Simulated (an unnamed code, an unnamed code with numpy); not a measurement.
# TlCl: doping and the phonons, part 3 of 3

Does heavy doping soften TlCl? The cell was relaxed beforehand at this level; its volume lies 10.9 % under that of the starting entry.

unnamed code; DFT LDA, scalar-relativistic, plane waves, PAW.

So far, highest frequency (cm⁻¹): step 4 (phonons, charge -0.2 e/cell) 143; step 12 (charge 0.02 e/cell) 161. The relaxed cell has a = 6.197 Å (conventional setting).

### Step 15. Ground state, charge 0.2 e/cell

input.yaml

```yaml
crystal:
  lattice:
    - [0.0, 3.0984315571, 3.0984315571]
    - [3.0984315571, 0.0, 3.0984315571]
    - [3.0984315571, 3.0984315571, 0.0]
  atoms:
    - { symbol: Tl, position: [0.0, 0.0, 0.0] }
    - { symbol: Cl, position: [0.5, 0.5, 0.5] }
total_charge: 0.2
kpoints:
  mp_grid: { grid: [10, 10, 10] }
hamiltonian:
  xc: lda
scf:
  occupations: { method: fermi_dirac, width: 0.1 }
  n_extra_bands: 8
output:
  forces: true
  stress: true
  eigenvalues: true
  populations: true
```

Command:

```
> dft run input.yaml --threads 4 --pin off --max-ram 8192MiB --backend cpu --events-out ev --progress --plain --runs-dir out
```

Numbers of over 12 decimals in the logs are rounded to 6 here.

The log of the run:

```text
[...]
Crystal: 2 atoms, lattice volume = 59.492 Å³
Basis set: ecut = 420 eV, 1211 PW (Γ)
Bands: 18, of which v1, the nominal top of the filled ones, is band 10 counted from 1 (9 counted from 0)
Symmetry: 48 space group operations
[...]
k-points: 47 of 1000
[...]
k-point 1: bands = [... 6 lower, 0.2354, 2.3769, 2.3769, 2.6386, 10.9234, 11.4650, 11.4650, 13.3401, ... 4 higher]
  k-point 2: bands = [... 6 lower, -0.2055, 2.4371, 2.4371, 3.2403, 9.4383, 10.6485, 10.6485, 13.2159, ... 4 higher]
  k-point 46: bands = [... 6 lower, 0.1521, 1.1894, 1.4768, 3.4710, 9.1912, 9.6853, 9.7794, 13.6735, ... 4 higher]
--- Löwdin populations: 2 sites ---
  site symbol       q [e]
     0     Tl     12.6452
     1     Cl      7.1300
  spilling = 0.001253 (of n_electrons = 19.800000)
[key lines of the parts left out:]
SCF converged after 7 iterations
Free energy (F): -12193.316316 eV
Fermi energy:    4.313010 eV
P = ⅓ Tr σ = -1.2816 GPa (-12.816 kbar)
```

Run time: 0.88 s. Hardware: 4 threads of Arm Neoverse V2, shared host; peak memory 0.34 GiB.

### Step 16. Phonons, charge 0.2 e/cell

input.yaml, the sections that differ from step 15:

```yaml
output:
  eigenvalues: true
phonons:
  method: dfpt
  qmesh: [2, 2, 2]
  temperatures: { t_max: 1000, t_step: 50 }
  qpath:
    path:
      - [[0.0, 0.0, 0.0], [0.5, 0.0, 0.5], [0.625, 0.25, 0.625]]
      - [[0.375, 0.375, 0.75], [0.0, 0.0, 0.0], [0.5, 0.5, 0.5], [0.5, 0.25, 0.75], [0.5, 0.0, 0.5]]
    npoints: 10
# crystal, total_charge, kpoints, hamiltonian, scf: as in step 15
```

The log of the run:

```text
[...]
Crystal: 2 atoms, lattice volume = 59.492 Å³
Basis set: ecut = 420 eV, 1211 PW (Γ), exchange–correlation on 60×60×60 points (8 copies of the dense FFT grid, shifted against one another)
Bands: 18, of which v1, the nominal top of the filled ones, is band 10 counted from 1 (9 counted from 0)
Symmetry: 48 space group operations
k-points: 47 of 1000
[...]
k-point 46: bands = [... 6 lower, 0.1522, 1.1895, 1.4770, 3.4711, 9.1913, 9.6856, 9.7796, 13.6737, ... 4 higher]
[...]
ASR residual: 1.048e-5 → 0.000e0 eV/Å²; symmetrization residual: 1.111e-6 eV/Å²
  ASR residual per site (eV/Å²): 9.80e-6 1.05e-5
  Γ frequencies (cm⁻¹): 0.00 0.00 0.00 85.33 85.33 85.33
--- Phonons (arbitrary-q DFPT): 3 irreducible q on the 2×2×2 mesh ---
[...]
interpolated dispersion: 62 rows × 6 modes
[...]
[key lines of the parts left out:]
SCF converged after 10 iterations
Free energy (F): -12193.316317 eV
Fermi energy:    4.313196 eV
```

Elapsed: 21 s, on 4 threads; peak memory 0.82 GiB; 80 s of CPU time.

### Step 17. The series

This step: DFT LDA, scalar-relativistic, plane waves, PAW (unnamed code with numpy post-processing).

At the cell of the ground state; adiabatic phonons, no LO-TO term. Series, by row:

| cell charge x on a uniform background (positive: holes) (e/cell) | carriers (cm^-3) | pressure change (GPa) | gap between the band sets (eV) | Fermi level - valence top (eV) | largest force component (eV/Å) | highest Γ mode (cm⁻¹) | lowest optical Γ mode (cm⁻¹) | lowest mode off Γ (cm⁻¹) |
| --- | --- | --- | --- | --- | --- | --- | --- | --- |
| -0.2 | 3.36e21 | -0.13 | 1.668 | 2.429 | 0 | 102.7 | 102.7 | -16.2 |
| -0.08 | 1.34e21 | -0.102 | 1.702 | 2.126 | 0 | 95.8 | 95.8 | 6.8 |
| -0.02 | 3.36e20 | -0.036 | 1.72 | 1.889 | 0 | 91.3 | 91.3 | -8.4 |
| 0 | 0 | -0.001 | 1.725 | - | 0 | 89.4 | 89.4 | -13.9 |
| 0.02 | 3.36e20 | -0.151 | 1.741 | -0.093 | 0 | 89.6 | 89.6 | 16.2 |
| 0.08 | 1.34e21 | -0.553 | 1.789 | -0.3065 | 0 | 88.9 | 88.9 | 23 |
| 0.2 | 3.36e21 | -1.279 | 1.884 | -0.5153 | 0 | 85.3 | 85.3 | 29.3 |

The frequency by cell charge x on a uniform background (positive: holes):

| cell charge x on a uniform background (positive: holes) (e/cell) | highest Γ mode (cm⁻¹) | lowest optical Γ mode (cm⁻¹) | lowest mode off Γ (cm⁻¹) |
| --- | --- | --- | --- |
| -0.200 | 103 | 103 | -16.2 |
| -0.080 | 95.8 | 95.8 | 6.8 |
| -0.020 | 91.3 | 91.3 | -8.4 |
| 0.000 | 89.4 | 89.4 | -13.9 |
| 0.020 | 89.6 | 89.6 | 16.2 |
| 0.080 | 88.9 | 88.9 | 23 |
| 0.200 | 85.3 | 85.3 | 29.3 |

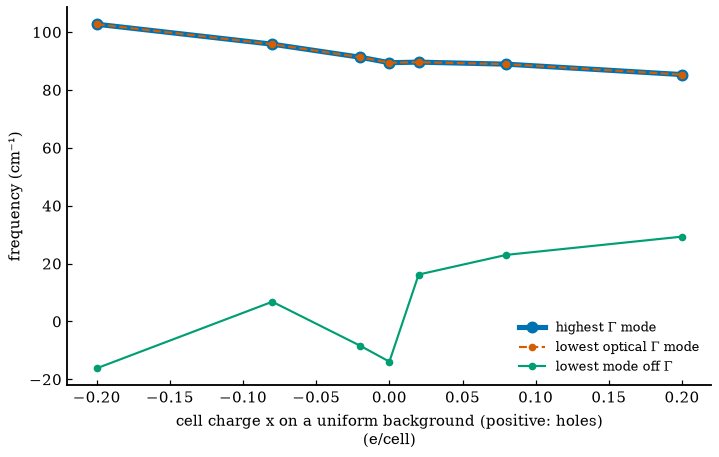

Frequency against cell charge x on a uniform background (positive: holes).

### Step 18. Results

```yaml
cell_charge_x_on_a_uniform_background_positive_holes_e_cell_first_and_last: -0.2 and 0.2
pressure_change_gpa_first_and_last: -0.13 and -1.279
gap_between_the_band_sets_ev_first_and_last: 1.668 and 1.884
fermi_level_valence_top_ev_first_and_last: 2.429 and -0.5153
highest_gamma_mode_cm_minus1_first_and_last: 102.7 and 85.3
lowest_optical_gamma_mode_cm_minus1_first_and_last: 102.7 and 85.3
lowest_mode_off_gamma_cm_minus1_first_and_last: -16.2 and 29.3
```

**Reading.** With electrons at 3.4e21 cm⁻³ the highest zone-centre frequency rises by 14.9 %. With holes at 3.4e21 cm⁻³ the highest zone-centre frequency falls by 4.6 %. The highest zone-centre frequency goes from 89 to 85 cm⁻¹ at the last point. Frequencies are ranked by size, not followed by pattern, so where modes cross a single mode can soften far more than these figures show. The ions stay at the places of the neutral crystal. The added charge is neutralised by a uniform background, so no dopant atoms are present, and the pressure of such a cell depends on that convention. Spin–orbit coupling is left out, which can shift and split bands of the heavier elements.

[Launcher and loader lines and one remark on files are left out of these logs.]

[Logs are printed without paths, hosts, clocks, repeated set-up lines and the standing remarks that a program may print on its own settings, such as how far it seeks lower states.]

[Hosts, paths, dates, database ids (printed as entryN), source tags and the programs' standing remarks are cut or masked in the printed files.]
